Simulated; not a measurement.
## Single-point calculation of Si$_{2}$H$_{4}$S$_{2}$ (charge −1)

- system: Si$_{2}$H$_{4}$S$_{2}$ (cyclo-(H2SiS)2), charge −1, multiplicity 2
- method: UKS PBE0-D4/def2-SVP

The geometry comes from this level: PBE0-D4/def2-SVP.

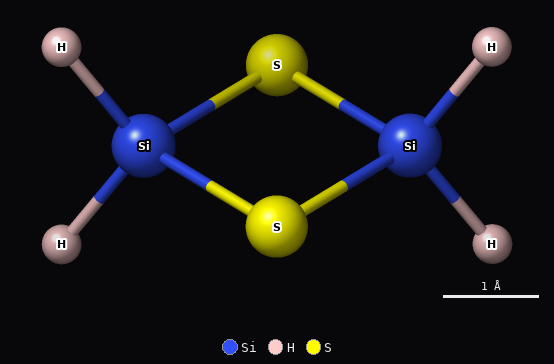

*The structure as given in the input (ball-and-stick view, seen at a tilt).*

## Key numbers

- outcome: converged
- total energy: −37467.4897 eV
- mean-field energy: −37467.2064 eV
- dispersion energy: −0.2833 eV
- ⟨S²⟩: 0.756
- SCF solution under orbital rotations: stable
- HOMO (either spin): 2.43 eV
- LUMO (either spin): 4.72 eV
- hardware: 4 threads of Arm Neoverse V1, 23 GiB of memory available, shared host
- wall time: 2.3 s (CPU time 8.5 s)
- peak memory: 0.26 GiB

## Remarks

The highest filled orbital lies above zero: either the extra electron isn't bound at this level, or the self-interaction error of the functional lifts the level.

## Input
```yaml
crystal:
  periodic: [false, false, false]
  atoms:
    - {symbol: Si, position_ang: [-0.039177, -0.667667, -1.232573]}
    - {symbol: H, position_ang: [-1.146292, -0.585398, -2.226372]}
    - {symbol: H, position_ang: [1.021755, -1.572757, -1.757377]}
    - {symbol: S, position_ang: [-0.737053, -1.275870, 0.714354]}
    - {symbol: Si, position_ang: [0.038792, 0.667561, 1.232647]}
    - {symbol: H, position_ang: [-1.020262, 1.573538, 1.759652]}
    - {symbol: H, position_ang: [1.147656, 0.583882, 2.224410]}
    - {symbol: S, position_ang: [0.734580, 1.276721, -0.714743]}
basis:
  gaussian: {orbitals: def2-SVP}
total_charge: -1
magnetization: {spin_polarized: true, initial_magnetization: 1}
hamiltonian: {xc: pbe0, dispersion: d4}
output: {orbitals: {seedname: orbitals}}
```

Run as:
```bash
dft run in.yaml --threads 4 --pin off --events-out ev --progress --plain --max-ram 3916MiB
```

## The program's output
```
Functional definition: PBE0
  name "PBE0"
  cite "Adamo & Barone, J. Chem. Phys. 110, 6158 (1999) doi:10.1063/1.478522"
  cite "Perdew, Burke & Ernzerhof, Phys. Rev. Lett. 77, 3865 (1996) doi:10.1103/PhysRevLett.77.3865"
  parent pbe
  parameter a = 0.25
  parameter kappa = 0.804
  parameter beta = 0.06672455060314922
  exchange = (1 - a)*pbe_x(kappa = kappa, mu = beta*pi^2/3) + a*exact_x
  correlation = pbe_c(beta = beta)
860 factors; integrals over basis functions are off by at most 7.9e-4 eV
mean field evaluation 1: about -37466.4675 eV, gradient 1.0e1 eV
mean field evaluation 2: about -37466.7210 eV, gradient 8.6e0 eV
mean field evaluation 4: about -37467.1791 eV, gradient 5.2e-1 eV
mean field evaluation 8: about -37467.2063 eV, gradient 2.4e-2 eV
mean field evaluation 16: about -37467.2063 eV, gradient 6.8e-5 eV
mean field -37467.20632743 eV, -1376.8944363484 hartree, gradient 7.5e-6 eV, S^2 0.756132; 2 other end points of the search recorded, 0 dependent functions left out
reference -37467.20635468 eV, -1376.8944373497 hartree; 33, 32 occupied and 59, 60 virtual orbitals, 860 factors
Total energy: -37467.48965776 eV, -1376.9048485459 hartree
```

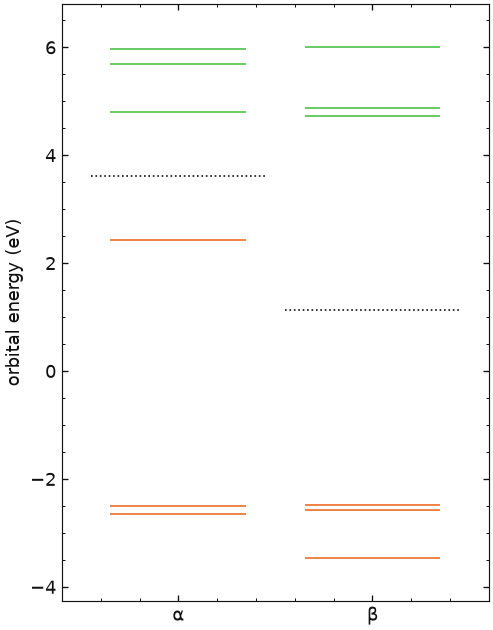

*Orbital energies near the frontier for α and β spins; the dotted line parts filled from empty levels, and levels within 0.02 eV of each other stand side by side.*

α: highest filled 2.43 eV, lowest empty 4.81 eV, 2.38 eV apart; β: highest filled −2.48 eV, lowest empty 4.72 eV, 7.20 eV apart.
